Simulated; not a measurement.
**Field-gradient calculation, with input and output: GaN**

GaN (2 atoms in the cell), computed with DFT, PBEsol, PAW with the program's default frozen-core files, scalar-relativistic, no spin polarisation.

The structure derives from an entry of the Crystallography Open Database. It belongs to a series of runs on one base structure; here: zz strain of +2 %, PAW files.

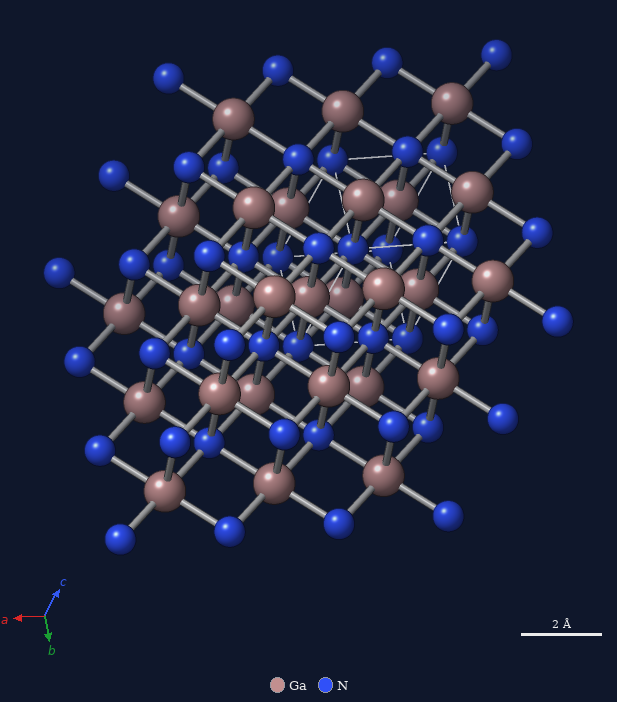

Fig. 1: The structure (ball-and-stick view of the reduced cell, repeated 3 × 3 × 2, seen at an oblique angle). Near neighbours in the crystal (not all of them lie inside the picture): Ga has 6 N at 1.99 to 2.03 Å; N has 6 Ga at 1.99 to 2.03 Å.

## Key numbers

| quantity | value |
| --- | --- |
| outcome | converged |
| space group (tolerance 0.01 Å) | I4/mmm (139) |
| electrons treated | 18 |
| free energy | −4121.6280 eV |
| Fermi energy | 16.835 eV |
| gap on the k-point mesh | 1.45 eV |
| pressure | 49.91 GPa |
| field gradient V_zz (10²¹ V/m²) | Ga 2.01, N −0.0708 |
| largest force (length of the vector) | under 0.001 eV/Å |
| hardware | 1 thread of Intel Xeon (Granite Rapids), 64 GiB of memory available, shared host |
| wall time | 1.9 s |
| peak memory | 0.41 GiB |

## Notes

The cell is under a pressure of 50 GPa at this level, so it is not at its equilibrium volume.

## The input
```yaml
crystal:
  lattice:
    - [0.0, 1.9925, 2.03235]
    - [1.9925, 0.0, 2.03235]
    - [1.9925, 1.9925, 0.0]
  atoms:
    - { symbol: Ga, position: [0.5, 0.5, 0.5] }
    - { symbol: "N", position: [0.0, 0.0, 0.0] }
kpoints:
  mp_grid: { grid: [10, 10, 10] }
scf:
  occupations: { method: fermi_dirac, width: 0.02 }
hamiltonian:
  xc: pbesol
  pseudopotentials: { kind: paw }
output:
  forces: true
  stress: true
  eigenvalues: true
  efg: { contact_densities: true }
  write_density: true
  write_potential: true
  elf: true
  volumetric_format: npy
```

Launched with:
```bash
dft run input.yaml --threads 1 --pin off --max-ram 3072MiB --backend cpu --events-out ev --progress --plain --runs-dir out
```

## The program's output
```
Engine: dft, x86_64-unknown-linux-gnu
Pseudopotentials: kind: paw
Pseudopotential: Ga, paw, valence charge 13, recommended cutoff 420 eV (normal), Ga.paw
Pseudopotential: N, paw, valence charge 5, recommended cutoff 420 eV (normal), N.paw
Functional definition: PBEsol
  exchange = pbesol_x
  correlation = pbesol_c
Crystal: 2 atoms, lattice volume = 16.137 Å³
Basis set: ecut = 420 eV, 331 PW (Γ), exchange–correlation on 40×40×40 points (8 copies of the dense FFT grid, shifted against one another)
Bands: 13, of which v1, the nominal top of the filled ones, is band 9 counted from 1 (8 counted from 0)
Symmetry: 16 space group operations
Space group: I4/mmm (ITA 139), of the structure as read, at distance tolerance 2.5e-5 Å
k-points: 102 of 1000
Non-local potential: Ga, projectors of the file, l = 0: 2, l = 1: 2, l = 2: 3, l = 3: 1
Non-local potential: N, projectors of the file, l = 0: 2, l = 1: 2, l = 2: 1
PAW form: soft (Blöchl's): semilocal exchange-correlation on the pseudo side does not see the compensation charge
PAW frozen core: Ga, regenerated for the run's functional, and the local potential with it (the file was generated under x = pbe(κ = 0.804, μ = 0.2195149727645171), c = pbe(β = 0.06672455060314922))
PAW frozen core: N, regenerated for the run's functional, and the local potential with it (the file was generated under x = pbe(κ = 0.804, μ = 0.2195149727645171), c = pbe(β = 0.06672455060314922))
PAW one-centre angular grid: Ga, 590 points (default); XC on 64 Gauss nodes
PAW one-centre angular grid: N, 110 points (default); XC on 64 Gauss nodes
Initial density: superposition of atomic densities (neutral atoms: chi_scale 0, normalization atom), corrected by the library's trained network
Initial wavefunctions: pseudopotential atomic-orbital guess
Functional: x = pbesol(κ = 0.804, μ = 0.12345679012345678), c = pbesol(β = 0.046)
SCF iter   1: F=—  HF=-4121.639651 eV  |F-HF|=—  |Δ(HF+E_count)|=         —  Δρ=1.61e-2  dr2=3.46e-2  ethr=1.77e-3  ⟨swp⟩=4.5  Hψ=6822  notcnv=0
preconditioner: auto → none  [insulator: Δε(μ)=1.284 eV  Ē_g=20.736 eV  σ=0.020 eV  W_gap=1.00  n_scr=8 (ndim 8)  ℏωp=39.2 eV  f_vac=0.000  D(μ)=0.00/eV (n_scr^D=0)  ε∞_Penn≈4.6]
SCF iter   2: F=—  HF=-4121.628669 eV  |F-HF|=—  |Δ(HF+E_count)|=   1.10e-2  Δρ=4.20e-3  dr2=2.10e-3  ethr=1.92e-4  ⟨swp⟩=2.3  Hψ=2939  notcnv=0
SCF iter   3: F=—  HF=-4121.627997 eV  |F-HF|=—  |Δ(HF+E_count)|=   6.72e-4  Δρ=9.44e-4  dr2=6.97e-5  ethr=1.17e-5  ⟨swp⟩=2.2  Hψ=2149  notcnv=0
SCF iter   4: F=—  HF=-4121.627990 eV  |F-HF|=—  |Δ(HF+E_count)|=   7.37e-6  Δρ=4.39e-4  dr2=1.39e-5  ethr=3.87e-7  ⟨swp⟩=2.5  Hψ=2288  notcnv=0
iter 5 did not close the SCF: its close was put off for the readings that it lacked (scf_convergence_deferred on its scf_iter line)
SCF iter   5: F=-4121.627989 eV  HF=-4121.627989 eV  |F-HF|=4.87e-8  |Δ(HF+E_count)|=   5.63e-7  Δρ=4.39e-5  dr2=7.19e-8  ethr=7.72e-8  ⟨swp⟩=2.1  Hψ=2147  notcnv=0
SCF iter   6: F=-4121.627989 eV  HF=-4121.627989 eV  |F-HF|=2.22e-10  |Δ(HF+E_count)|=   5.61e-8  Δρ=2.39e-6  dr2=4.90e-10  ethr=4.00e-10  ⟨swp⟩=4.9  Hψ=6933  notcnv=0
SCF 1 converged in 6 iterations: F = -4121.627989 eV  dr2 = 4.90e-10
  greatest PAW one-centre occupation: 0.998 electrons in one spin orbital (limit 2), on the Ga atom at site 0 (counted from 0), in its partial waves of l = 2
```

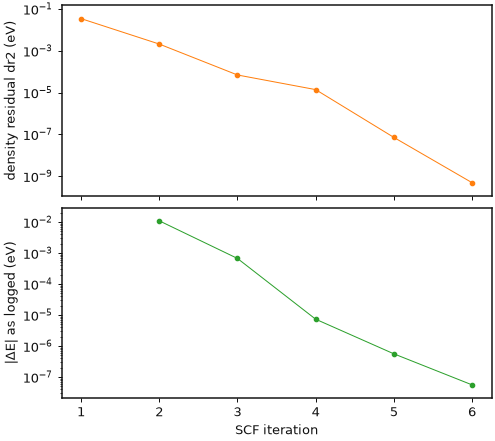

Fig. 2: Convergence of the self-consistent field: density residual dr2 and size of the energy change against the SCF iteration. The residual falls at every step.

```
SCF converged after 6 iterations
Free energy (F): -4121.627989 eV
Harris-Foulkes:  -4121.627989 eV  (|F-HF|=2.22e-10)
Internal energy: -4121.627989 eV  (E = F + TS)
E sigma→0 (E₀):  -4121.627989 eV
Fermi energy:    16.835434 eV
--- Per-component energies (eV) ---
  E_band       = 94.087593
  E_kinetic    = 255.840035
  E_local      = -1533.858517  (includes V_loc(G=0)·N_el)
  E_nonlocal   = 479.607406
  E_hartree    = 736.787245
  E_xc         = -130.439309
  E_vxc        = -137.640739  (∫ρ·V_xc dr)
  E_paw        = -2079.920396  (= ΣΔE_a)
  E_vpaw       = -443.434496  (= ΣTr[D̂ρ^β])
  E_aug_tail   = -0.000037  (compensation charges beyond the density's cutoff)
  E_ewald      = -1850.535492
  E_core_change = 0.891077  (= ΣΔE_core)
  E_smearing   = -0.000000  (= −TS)
  E_closure    = -0.000000  (closes the sum)
  Σ components = -4121.627989   (vs F -4121.627989, Δ=0.00e0)
--- Forces (eV/Å), atoms counted from 1 ---
  atom   1  Ga     0.00000000     0.00000000    -0.00000000
  atom   2  N     -0.00000000     0.00000000    -0.00000000
  max |Σ_I F_I| component: 2.37e-29 eV/Å
--- Stress (GPa, compression-positive) ---
       52.912338       0.000000       0.000000
        0.000000      52.912338       0.000000
        0.000000      -0.000000      43.902488
  P = ⅓ Tr σ = 49.9091 GPa (499.091 kbar)
--- PAW observables at the nuclei: V_zz in 10²¹ V/m², potentials from the cell's mean, atoms counted from 1 ---
  atom   1  Ga V_zz =    +2.014160   η = 0.0000   by run symmetry: allowed
            electrostatic potential = -4141.172945 V   contact ρ = 187020.120923 e/Å³
  atom   2  N  V_zz =    -0.070776   η = 0.0000   by run symmetry: allowed
            electrostatic potential = -525.096333 V   contact ρ = 1403.857473 e/Å³
--- Band table (eV; the first three rows and the last of 102) ---
  k-point 0: bands = ["-2.9681", "1.9573", "1.9811", "1.9811", "2.1025", "2.1345", "15.2655", "15.2655", "15.4452", "20.2147", "31.3599", "31.5177", "31.5177"]
  k-point 1: bands = ["-2.7397", "1.9532", "1.9811", "1.9951", "2.0841", "2.1088", "14.2452", "15.3199", "15.4236", "21.0055", "28.9610", "30.9211", "31.2495"]
  k-point 2: bands = ["-2.0741", "1.9102", "1.9286", "1.9511", "2.1194", "2.1237", "12.0899", "15.4728", "15.5105", "22.0959", "27.0773", "29.1597", "29.6686"]
  k-point 101: bands = ["-0.6232", "1.6716", "2.2879", "2.3980", "2.3980", "5.3120", "7.4928", "12.4313", "12.4313", "17.8132", "24.0607", "29.3769", "32.7371"]
```

## File rho_z.tsv
```
# z_ang	rho[e/angstrom^3]
# format = dft-planar-average/11
# lattice	0.000000000	1.992500000	2.032350000
# lattice	1.992500000	0.000000000	2.032350000
# lattice	1.992500000	1.992500000	0.000000000
# sites	2
# site	31	1.992500000	1.992500000	2.032350000
# site	7	0.000000000	0.000000000	0.000000000
0.000000	8.606690e-1
0.140891	8.456165e-1
0.281782	7.995836e-1
0.422673	7.298200e-1
0.563564	6.624488e-1
0.704455	6.441261e-1
0.845346	7.480661e-1
0.986237	1.071060e0
1.127128	1.649373e0
1.268019	2.286592e0
1.408910	2.574816e0
1.549801	2.286592e0
1.690692	1.649373e0
1.831583	1.071060e0
1.972474	7.480661e-1
2.113365	6.441261e-1
2.254256	6.624488e-1
2.395147	7.298200e-1
2.536038	7.995836e-1
2.676929	8.456165e-1
```

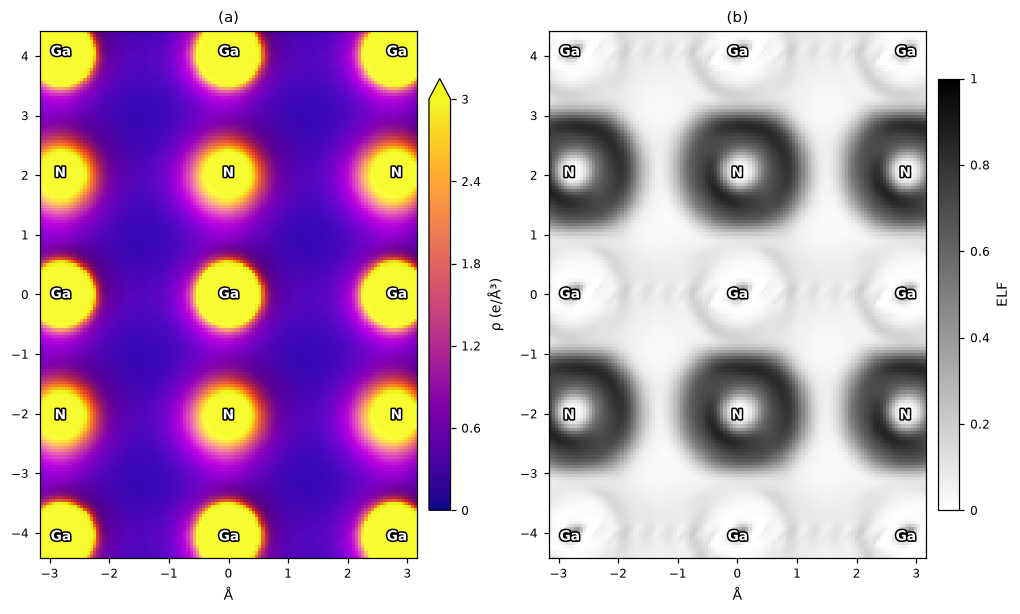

Fig. 3: (a) valence electron density; (b) electron localisation function on the (100) plane of the conventional cell. Away from the nuclei the density in this plane falls to 0.12 e/Å³ at its lowest. In a PAW calculation such maps are meaningful between the atoms, not at the nuclei.

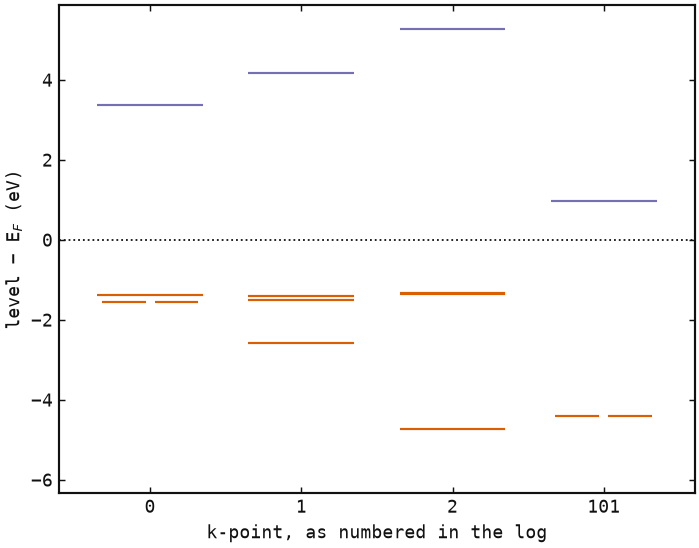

Fig. 4: Kohn–Sham levels near the Fermi level (dotted) at the few k-points that the log prints; levels within 0.02 eV of each other stand side by side. Among these points the highest filled and lowest empty levels are 2.30 eV apart; the gap on the full mesh, 1.45 eV, has an edge at a point that isn't printed.
